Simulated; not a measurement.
## Run report: GaP, geometry relaxation (part 1 of 2)

The run: geometry relaxation of GaP (F-43m, 2 atoms in the cell). Method and program: DFT LDA, scalar-relativistic, plane waves, PAW, no spin polarisation.

The structure derives from an entry of the Crystallography Open Database. It belongs to a series of runs on one base structure; here: relaxed at 50 GPa.

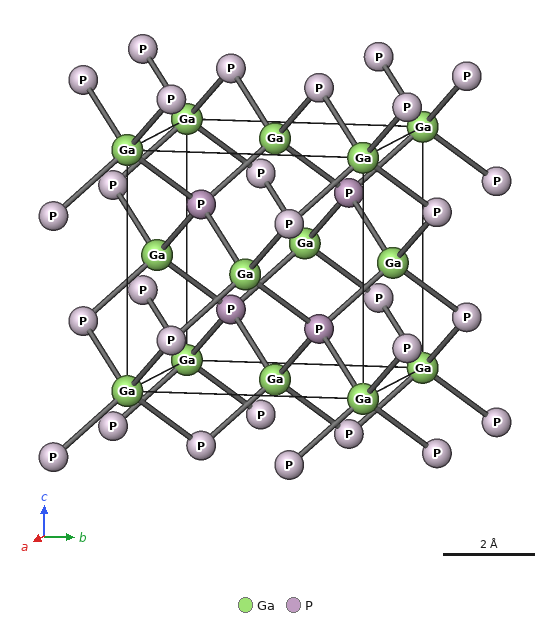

The starting structure (ball-and-stick view of the cell 4 times as large as that of the calculation, set on its symmetry axes, seen slightly off an axis; neighbours outside the cell are drawn fainter).

## Input file
```yaml
crystal:
  lattice:
    - [0.0, 2.6956501113, 2.6956501113]
    - [2.6956501113, 0.0, 2.6956501113]
    - [2.6956501113, 2.6956501113, 0.0]
  atoms:
    - { symbol: Ga, position: [0.0, 0.0, 0.0] }
    - { symbol: P, position: [0.75, 0.75, 0.75] }
basis:
  ecutwfc: 420
kpoints:
  mp_grid: { grid: [8, 8, 8] }
hamiltonian:
  xc: lda
scf:
  occupations: { method: fixed }
output:
  forces: true
  stress: true
  eigenvalues: true
  write_density: true
  write_potential: true
  elf: true
  volumetric_format: npy
relax:
  adjacent_minimum: "off"
  f_tol: 0.001
  max_steps: 60
  cell: { stress_tol: 0.02, p_target: 50.0 }
```

Hardware: 1 thread of Arm Neoverse V1, 24 GiB of memory available, shared host.

Launch command:
```bash
dft run input.yaml --threads 1 --pin off --max-ram 3072MiB --backend cpu --events-out ev --progress --plain --runs-dir out
```

## Output
```
Engine: dft, aarch64-unknown-linux-gnu
Pseudopotentials: kind: paw
Pseudopotential: Ga, paw, valence charge 13, recommended cutoff 420 eV (normal), Ga.paw
Pseudopotential: P, paw, valence charge 5, recommended cutoff 420 eV (normal), P.paw
Functional definition: SPW92
  exchange = slater_x
  correlation = pw_c
Crystal: 2 atoms, lattice volume = 39.176 Å³
Basis set: ecut = 420 eV, 749 PW (Γ)
Bands: 13, of which v1, the nominal top of the filled ones, is band 9 counted from 1 (8 counted from 0)
Symmetry: 24 space group operations
Space group: F-43m (ITA 216), of the structure as read, at distance tolerance 3.4e-5 Å
k-points: 29 of 512 (time reversal used)
Non-local potential: Ga, projectors of the file, l = 0: 2, l = 1: 2, l = 2: 3, l = 3: 1
Non-local potential: P, projectors of the file, l = 0: 2, l = 1: 2, l = 2: 2
PAW form: soft (Blöchl's): semilocal exchange-correlation on the pseudo side does not see the compensation charge
PAW frozen core: Ga, regenerated for the run's functional, and the local potential with it (the file was generated under x = pbe(κ = 0.804, μ = 0.2195149727645171), c = pbe(β = 0.06672455060314922))
PAW frozen core: P, regenerated for the run's functional, and the local potential with it (the file was generated under x = pbe(κ = 0.804, μ = 0.2195149727645171), c = pbe(β = 0.06672455060314922))
PAW one-centre angular grid: Ga, 590 points (default); XC on 64 Gauss nodes
PAW one-centre angular grid: P, 110 points (default); XC on 64 Gauss nodes
Initial density: superposition of atomic densities (neutral atoms: chi_scale 0, normalization atom), corrected by the library's trained network
Initial wavefunctions: pseudopotential atomic-orbital guess
Functional: x = slater, c = lda
SCF iter   1: F=—  HF=-4433.771600 eV  |F-HF|=—  |Δ(HF+E_count)|=         —  Δρ=6.38e-3  dr2=1.57e-2  ethr=1.77e-3  ⟨swp⟩=5.0  Hψ=1993  notcnv=0  defer=50
preconditioner: auto → none  [insulator: Δε(μ)=1.372 eV  Ē_g=15.646 eV  n_scr=14 (ndim 8)  ℏωp=25.2 eV  f_vac=0.009  ε∞_Penn≈3.6]
SCF iter   2: F=—  HF=-4433.766046 eV  |F-HF|=—  |Δ(HF+E_count)|=   5.55e-3  Δρ=3.07e-3  dr2=1.57e-3  ethr=8.73e-5  ⟨swp⟩=2.8  Hψ=759  notcnv=0  defer=56
SCF iter   3: F=—  HF=-4433.765647 eV  |F-HF|=—  |Δ(HF+E_count)|=   3.98e-4  Δρ=9.71e-4  dr2=2.70e-4  ethr=8.70e-6  ⟨swp⟩=2.6  Hψ=727  notcnv=0  defer=57
SCF iter   4: F=—  HF=-4433.765549 eV  |F-HF|=—  |Δ(HF+E_count)|=   9.83e-5  Δρ=3.70e-4  dr2=2.36e-5  ethr=1.50e-6  ⟨swp⟩=2.0  Hψ=702  notcnv=0  defer=52
SCF iter   5: F=—  HF=-4433.765545 eV  |F-HF|=—  |Δ(HF+E_count)|=   4.09e-6  Δρ=1.94e-5  dr2=9.49e-8  ethr=1.31e-7  ⟨swp⟩=2.9  Hψ=648  notcnv=0  defer=46
SCF iter   6: F=-4433.765545 eV  HF=-4433.765545 eV  |F-HF|=5.12e-9  |Δ(HF+E_count)|=   1.38e-8  Δρ=3.98e-6  dr2=6.32e-9  ethr=5.27e-10  ⟨swp⟩=12.0  Hψ=3446  notcnv=0
SCF 1 converged in 6 iterations: F = -4433.765545 eV  dr2 = 6.32e-9
  greatest PAW one-centre occupation: 0.994 electrons in one spin orbital (limit 2), on the Ga atom at site 0 (counted from 0), in its partial waves of l = 2
relax step   1: F+E_penalty+E_count = -4433.76554487 eV  Δ(F+E_penalty+E_count) = +0.000e0 eV  max|allowed force component| = 2.591e-16 eV/Å  Δτ_max = 0.0000 Å  P = -0.005 GPa  Ω = 39.176 Å³  (6 SCF iters, dr2 threshold 1.00e-7 eV, accepted)
Crystal: 2 atoms, lattice volume = 33.721 Å³
Basis set: ecut = 420 eV, 645 PW (Γ)
Initial density: handed on by an earlier stage of this run
Initial wavefunctions: those handed on with the density
iter 1 solved again at ethr=2.37e-4 eV; its pass at ethr=3.10e-3 eV (dr2=4.26e-2 eV) is discarded
SCF iter   1: F=—  HF=-4433.504866 eV  |F-HF|=—  |Δ(HF+E_count)|=         —  Δρ=1.02e-2  dr2=4.27e-2  ethr=2.37e-4  ⟨swp⟩=1.6  Hψ=2471  notcnv=0  defer=47
preconditioner: auto → none  [insulator: Δε(μ)=1.207 eV  Ē_g=16.316 eV  n_scr=14 (ndim 8)  ℏωp=27.1 eV  f_vac=0.000  ε∞_Penn≈3.8]
SCF iter   2: F=—  HF=-4433.488866 eV  |F-HF|=—  |Δ(HF+E_count)|=   1.60e-2  Δρ=3.46e-3  dr2=3.56e-3  ethr=2.37e-4  ⟨swp⟩=3.0  Hψ=594  notcnv=0  defer=53
SCF iter   3: F=—  HF=-4433.487640 eV  |F-HF|=—  |Δ(HF+E_count)|=   1.23e-3  Δρ=1.35e-3  dr2=4.40e-4  ethr=1.98e-5  ⟨swp⟩=3.3  Hψ=729  notcnv=0  defer=57
SCF iter   4: F=—  HF=-4433.487478 eV  |F-HF|=—  |Δ(HF+E_count)|=   1.62e-4  Δρ=3.64e-4  dr2=2.36e-5  ethr=2.44e-6  ⟨swp⟩=2.1  Hψ=711  notcnv=0  defer=52
SCF iter   5: F=—  HF=-4433.487451 eV  |F-HF|=—  |Δ(HF+E_count)|=   2.65e-5  Δρ=1.06e-4  dr2=1.79e-6  ethr=1.31e-7  ⟨swp⟩=2.0  Hψ=649  notcnv=0  defer=45
SCF iter   6: F=-4433.487452 eV  HF=-4433.487452 eV  |F-HF|=7.95e-9  |Δ(HF+E_count)|=   1.93e-7  Δρ=1.38e-5  dr2=2.42e-8  ethr=1.11e-9  ⟨swp⟩=13.2  Hψ=3315  notcnv=0
SCF 2 converged in 6 iterations: F = -4433.487452 eV  dr2 = 2.42e-8
  Residual-converged pass: ⟨swp⟩=1.0  Hψ=497  notcnv=0  max |occ|·‖R‖ = 7.0e-9 eV (tolerance 1.0e-8 eV)  dr2=2.42e-8  dr2_onsite=2.03e-8  max |Δocc| = 0.0e0
relax step   2: F+E_penalty+E_count = -4433.48745155 eV  Δ(F+E_penalty+E_count) = +2.781e-1 eV  max|allowed force component| = 1.573e-16 eV/Å  Δτ_max = 0.0000 Å  P = +18.796 GPa  Ω = 33.721 Å³  energy of the carried Pulay correction = +1.793e-3 eV  (6 SCF iters, dr2 threshold 2.00e-7 eV, accepted)
Crystal: 2 atoms, lattice volume = 28.798 Å³
Basis set: ecut = 420 eV, 537 PW (Γ)
iter 1 solved again at ethr=3.40e-4 eV; its pass at ethr=3.10e-3 eV (dr2=6.12e-2 eV) is discarded
SCF iter   1: F=—  HF=-4432.462454 eV  |F-HF|=—  |Δ(HF+E_count)|=         —  Δρ=1.47e-2  dr2=6.11e-2  ethr=3.40e-4  ⟨swp⟩=1.3  Hψ=2468  notcnv=0  defer=50
preconditioner: auto → none  [insulator: Δε(μ)=0.757 eV  Ē_g=17.132 eV  n_scr=8 (ndim 8)  ℏωp=29.4 eV  f_vac=0.000  ε∞_Penn≈3.9]
SCF iter   2: F=—  HF=-4432.437743 eV  |F-HF|=—  |Δ(HF+E_count)|=   2.47e-2  Δρ=4.36e-3  dr2=4.39e-3  ethr=3.40e-4  ⟨swp⟩=2.9  Hψ=594  notcnv=0  defer=56
SCF iter   3: F=—  HF=-4432.435703 eV  |F-HF|=—  |Δ(HF+E_count)|=   2.04e-3  Δρ=2.34e-3  dr2=8.98e-4  ethr=2.44e-5  ⟨swp⟩=2.5  Hψ=721  notcnv=0  defer=57
SCF iter   4: F=—  HF=-4432.435240 eV  |F-HF|=—  |Δ(HF+E_count)|=   4.62e-4  Δρ=4.29e-4  dr2=3.37e-5  ethr=4.99e-6  ⟨swp⟩=2.3  Hψ=716  notcnv=0  defer=54
SCF iter   5: F=—  HF=-4432.435229 eV  |F-HF|=—  |Δ(HF+E_count)|=   1.11e-5  Δρ=1.43e-4  dr2=2.34e-6  ethr=1.87e-7  ⟨swp⟩=2.0  Hψ=629  notcnv=0  defer=45
SCF iter   6: F=-4432.435230 eV  HF=-4432.435230 eV  |F-HF|=4.48e-9  |Δ(HF+E_count)|=   1.15e-6  Δρ=8.38e-6  dr2=1.19e-8  ethr=1.11e-9  ⟨swp⟩=14.1  Hψ=3862  notcnv=0
SCF 3 converged in 6 iterations: F = -4432.435230 eV  dr2 = 1.19e-8
  Residual-converged pass: ⟨swp⟩=1.0  Hψ=495  notcnv=0  max |occ|·‖R‖ = 7.0e-9 eV (tolerance 1.0e-8 eV)  dr2=1.19e-8  dr2_onsite=1.53e-8  max |Δocc| = 0.0e0
relax step   3: F+E_penalty+E_count = -4432.43523041 eV  Δ(F+E_penalty+E_count) = +1.052e0 eV  max|allowed force component| = 1.527e-16 eV/Å  Δτ_max = 0.0000 Å  P = +53.938 GPa  Ω = 28.798 Å³  energy of the carried Pulay correction = +3.660e-3 eV  (6 SCF iters, dr2 threshold 2.00e-7 eV, accepted)
Crystal: 2 atoms, lattice volume = 29.262 Å³
iter 1 solved again at ethr=4.88e-6 eV; its pass at ethr=3.10e-3 eV (dr2=8.78e-4 eV) is discarded
SCF iter   1: F=—  HF=-4432.585015 eV  |F-HF|=—  |Δ(HF+E_count)|=         —  Δρ=1.74e-3  dr2=8.35e-4  ethr=4.88e-6  ⟨swp⟩=2.9  Hψ=2331  notcnv=0  defer=51
preconditioner: auto → none  [insulator: Δε(μ)=0.644 eV  Ē_g=17.155 eV  n_scr=8 (ndim 8)  ℏωp=29.1 eV  f_vac=0.000  ε∞_Penn≈3.9]
SCF iter   2: F=—  HF=-4432.584686 eV  |F-HF|=—  |Δ(HF+E_count)|=   3.28e-4  Δρ=4.91e-4  dr2=5.66e-5  ethr=4.64e-6  ⟨swp⟩=2.4  Hψ=582  notcnv=0  defer=54
SCF iter   3: F=—  HF=-4432.584661 eV  |F-HF|=—  |Δ(HF+E_count)|=   2.54e-5  Δρ=2.74e-4  dr2=1.27e-5  ethr=3.14e-7  ⟨swp⟩=2.0  Hψ=675  notcnv=0  defer=42
SCF iter   4: F=—  HF=-4432.584655 eV  |F-HF|=—  |Δ(HF+E_count)|=   6.21e-6  Δρ=4.99e-5  dr2=4.48e-7  ethr=7.03e-8  ⟨swp⟩=2.0  Hψ=612  notcnv=0  defer=37
SCF iter   5: F=-4432.584655 eV  HF=-4432.584655 eV  |F-HF|=2.44e-8  |Δ(HF+E_count)|=   1.20e-7  Δρ=1.73e-5  dr2=3.58e-8  ethr=1.11e-9  ⟨swp⟩=13.2  Hψ=3602  notcnv=0
SCF 4 converged in 5 iterations: F = -4432.584655 eV  dr2 = 3.58e-8
  Residual-converged pass: ⟨swp⟩=1.0  Hψ=494  notcnv=0  max |occ|·‖R‖ = 7.1e-9 eV (tolerance 1.0e-8 eV)  dr2=3.58e-8  dr2_onsite=4.29e-8  max |Δocc| = 0.0e0
relax step   4: F+E_penalty+E_count = -4432.58465454 eV  Δ(F+E_penalty+E_count) = -1.494e-1 eV  max|allowed force component| = 1.434e-16 eV/Å  Δτ_max = 0.0000 Å  P = +49.452 GPa  Ω = 29.262 Å³  energy of the carried Pulay correction = +3.472e-3 eV  (5 SCF iters, dr2 threshold 2.00e-7 eV, accepted)
Crystal: 2 atoms, lattice volume = 29.204 Å³
iter 1 solved again at ethr=7.13e-8 eV; its pass at ethr=3.10e-3 eV (dr2=1.28e-5 eV) is discarded
SCF iter   1: F=—  HF=-4432.566861 eV  |F-HF|=—  |Δ(HF+E_count)|=         —  Δρ=2.14e-4  dr2=1.23e-5  ethr=7.13e-8  ⟨swp⟩=2.0  Hψ=2192  notcnv=0  defer=21
preconditioner: auto → none  [insulator: Δε(μ)=0.656 eV  Ē_g=17.149 eV  n_scr=8 (ndim 8)  ℏωp=29.2 eV  f_vac=0.000  ε∞_Penn≈3.9]
SCF iter   2: F=—  HF=-4432.566857 eV  |F-HF|=—  |Δ(HF+E_count)|=   4.84e-6  Δρ=6.06e-5  dr2=8.01e-7  ethr=6.84e-8  ⟨swp⟩=2.2  Hψ=521  notcnv=0  defer=30
SCF iter   3: F=-4432.566856 eV  HF=-4432.566856 eV  |F-HF|=2.31e-7  |Δ(HF+E_count)|=   4.23e-7  Δρ=3.47e-5  dr2=1.92e-7  ethr=1.11e-9  ⟨swp⟩=12.3  Hψ=3786  notcnv=0
SCF 5 converged in 3 iterations: F = -4432.566856 eV  dr2 = 1.92e-7
relax step   5: F+E_penalty+E_count = -4432.56685594 eV  Δ(F+E_penalty+E_count) = +1.780e-2 eV  max|allowed force component| = 1.342e-16 eV/Å  Δτ_max = 0.0000 Å  P = +49.989 GPa  Ω = 29.204 Å³  energy of the carried Pulay correction = +3.495e-3 eV  (3 SCF iters, dr2 threshold 2.00e-7 eV, accepted)
Initial wavefunctions: pseudopotential atomic-orbital guess (no wavefunctions were taken with the density)
iter 1 solved again at ethr=1.09e-7 eV; its pass at ethr=3.10e-3 eV (dr2=1.97e-5 eV) is discarded
SCF iter   1: F=—  HF=-4432.565171 eV  |F-HF|=—  |Δ(HF+E_count)|=         —  Δρ=2.90e-4  dr2=5.81e-6  ethr=1.09e-7  ⟨swp⟩=3.3  Hψ=3190  notcnv=0  defer=55
preconditioner: auto → none  [insulator: Δε(μ)=0.654 eV  Ē_g=17.149 eV  n_scr=8 (ndim 8)  ℏωp=29.2 eV  f_vac=0.000  ε∞_Penn≈3.9]
SCF iter   2: F=—  HF=-4432.565173 eV  |F-HF|=—  |Δ(HF+E_count)|=   2.16e-6  Δρ=1.74e-4  dr2=2.64e-6  ethr=3.23e-8  ⟨swp⟩=2.0  Hψ=522  notcnv=0  defer=51
SCF iter   3: F=—  HF=-4432.565171 eV  |F-HF|=—  |Δ(HF+E_count)|=   2.25e-6  Δρ=4.83e-5  dr2=4.54e-7  ethr=1.47e-8  ⟨swp⟩=2.0  Hψ=601  notcnv=0  defer=47
SCF iter   4: F=—  HF=-4432.565169 eV  |F-HF|=—  |Δ(HF+E_count)|=   1.67e-6  Δρ=6.09e-6  dr2=2.05e-9  ethr=2.52e-9  ⟨swp⟩=2.0  Hψ=645  notcnv=0  defer=46
SCF iter   5: F=—  HF=-4432.565169 eV  |F-HF|=—  |Δ(HF+E_count)|=   1.57e-9  Δρ=1.80e-6  dr2=1.33e-10  ethr=1.14e-11  ⟨swp⟩=2.1  Hψ=618  notcnv=0  defer=45
SCF iter   6: F=-4432.565169 eV  HF=-4432.565169 eV  |F-HF|=1.82e-12  |Δ(HF+E_count)|=  2.33e-10  Δρ=2.19e-7  dr2=2.26e-12  ethr=1.00e-12  ⟨swp⟩=9.7  Hψ=2764  notcnv=0
SCF 6 converged in 6 iterations: F = -4432.565169 eV  dr2 = 2.26e-12
relax step   6: F+E_penalty+E_count = -4432.56516918 eV  Δ(F+E_penalty+E_count) = +1.687e-3 eV  max|allowed force component| = 1.342e-16 eV/Å  Δτ_max = 0.0000 Å  P = +49.937 GPa  Ω = 29.204 Å³  stress off target by 6.26e-2 GPa  SCF on the basis re-selected at this cell (its energy is not comparable with the rows above)  (6 SCF iters)
basis re-selected at this cell: Δ(F+E_penalty+E_count) = +1.687e-3 eV, ΔP = -0.052 GPa vs the last step (what re-selecting the basis moved, of the pressure what is left beyond the Pulay correction that the steps carried, after the strain that the cell walked since its last selection, with what the two solves' SCF thresholds leave and, on support functions, any second-order correction that the steps lacked; it is no measure of the basis error at this ecutwfc). The dense FFT grid was sized anew with the basis: this SCF ran on 24×24×24 points, the steps before it on 27×27×27, so part of this shift can come from that change (see relax.cell in the input reference). This SCF's stress stands 6.26e-2 GPa from its target on what of the cell is left free (relax.cell.stress_tol is 2.00e-2 GPa) and its largest allowed force component is 1.34e-16 eV/Å (relax.f_tol is 1.00e-3 eV/Å): not within both, so this SCF does not close the relaxation
Crystal: 2 atoms, lattice volume = 29.198 Å³
iter 1 solved again at ethr=9.30e-10 eV; its pass at ethr=3.10e-3 eV (dr2=1.67e-7 eV) is discarded
SCF iter   1: F=—  HF=-4432.563089 eV  |F-HF|=—  |Δ(HF+E_count)|=         —  Δρ=2.44e-5  dr2=1.66e-7  ethr=9.30e-10  ⟨swp⟩=2.0  Hψ=2134  notcnv=0
preconditioner: auto → none  [insulator: Δε(μ)=0.653 eV  Ē_g=17.151 eV  n_scr=8 (ndim 8)  ℏωp=29.2 eV  f_vac=0.000  ε∞_Penn≈3.9]
SCF iter   2: F=—  HF=-4432.563089 eV  |F-HF|=—  |Δ(HF+E_count)|=   6.54e-8  Δρ=6.85e-6  dr2=1.12e-8  ethr=9.20e-10  ⟨swp⟩=2.2  Hψ=512  notcnv=0
SCF iter   3: F=-4432.563089 eV  HF=-4432.563089 eV  |F-HF|=3.04e-9  |Δ(HF+E_count)|=   5.63e-9  Δρ=3.93e-6  dr2=2.58e-9  ethr=5.44e-11  ⟨swp⟩=8.6  Hψ=2627  notcnv=0
SCF 7 converged in 3 iterations: F = -4432.563089 eV  dr2 = 2.58e-9
relax step   7: F+E_penalty+E_count = -4432.56308934 eV  Δ(F+E_penalty+E_count) = +2.080e-3 eV  max|allowed force component| = 1.527e-16 eV/Å  Δτ_max = 0.0000 Å  P = +50.000 GPa  Ω = 29.198 Å³  energy of the carried Pulay correction = +2.943e-6 eV  (3 SCF iters, dr2 threshold 9.78e-9 eV, accepted)
iter 1 solved again at ethr=1.38e-7 eV; its pass at ethr=3.10e-3 eV (dr2=2.48e-5 eV) is discarded
SCF iter   1: F=—  HF=-4432.563089 eV  |F-HF|=—  |Δ(HF+E_count)|=         —  Δρ=3.70e-6  dr2=2.50e-9  ethr=1.38e-7  ⟨swp⟩=3.3  Hψ=3188  notcnv=0  defer=54
eigensolver tolerance schedule: the retry pair's looser diagonalisation over-reported the residual by 9908.85 of it (diagonalisation noise at 0.79 of the residual, at the tolerance the schedule requests for it); recorded, not acted on — ethr = c·dr2/N_el stays at c = 1.0e-1
preconditioner: auto → none  [insulator: Δε(μ)=0.653 eV  Ē_g=17.150 eV  n_scr=8 (ndim 8)  ℏωp=29.2 eV  f_vac=0.000  ε∞_Penn≈3.9]
SCF iter   2: F=—  HF=-4432.563089 eV  |F-HF|=—  |Δ(HF+E_count)|=   7.88e-7  Δρ=1.12e-6  dr2=3.69e-10  ethr=1.39e-11  ⟨swp⟩=3.1  Hψ=707  notcnv=0  defer=51
SCF iter   3: F=—  HF=-4432.563089 eV  |F-HF|=—  |Δ(HF+E_count)|=  1.71e-10  Δρ=6.55e-7  dr2=7.87e-11  ethr=2.05e-12  ⟨swp⟩=2.0  Hψ=638  notcnv=0  defer=51
SCF iter   4: F=—  HF=-4432.563089 eV  |F-HF|=—  |Δ(HF+E_count)|=  1.36e-11  Δρ=1.35e-7  dr2=3.58e-12  ethr=1.00e-12  ⟨swp⟩=1.1  Hψ=383  notcnv=0  defer=51
SCF iter   5: F=-4432.563089 eV  HF=-4432.563089 eV  |F-HF|=0.00e0  |Δ(HF+E_count)|=  9.09e-13  Δρ=4.38e-8  dr2=2.54e-13  ethr=1.00e-12  ⟨swp⟩=10.4  Hψ=2444  notcnv=0
SCF 8 converged in 5 iterations: F = -4432.563089 eV  dr2 = 2.54e-13
relax step   8: F+E_penalty+E_count = -4432.56308935 eV  Δ(F+E_penalty+E_count) = -1.771e-9 eV  max|allowed force component| = 1.064e-16 eV/Å  Δτ_max = 0.0000 Å  P = +50.000 GPa  Ω = 29.198 Å³  stress off target by 3.19e-4 GPa  SCF on the basis re-selected at this cell (its energy is not comparable with the rows above)  (5 SCF iters)
```

Run time: the LDA cell relaxation behind this (2 atoms in its input) took 15 s of wall time on one thread of Arm Neoverse V1. The machine was shared, and the program was a development build.
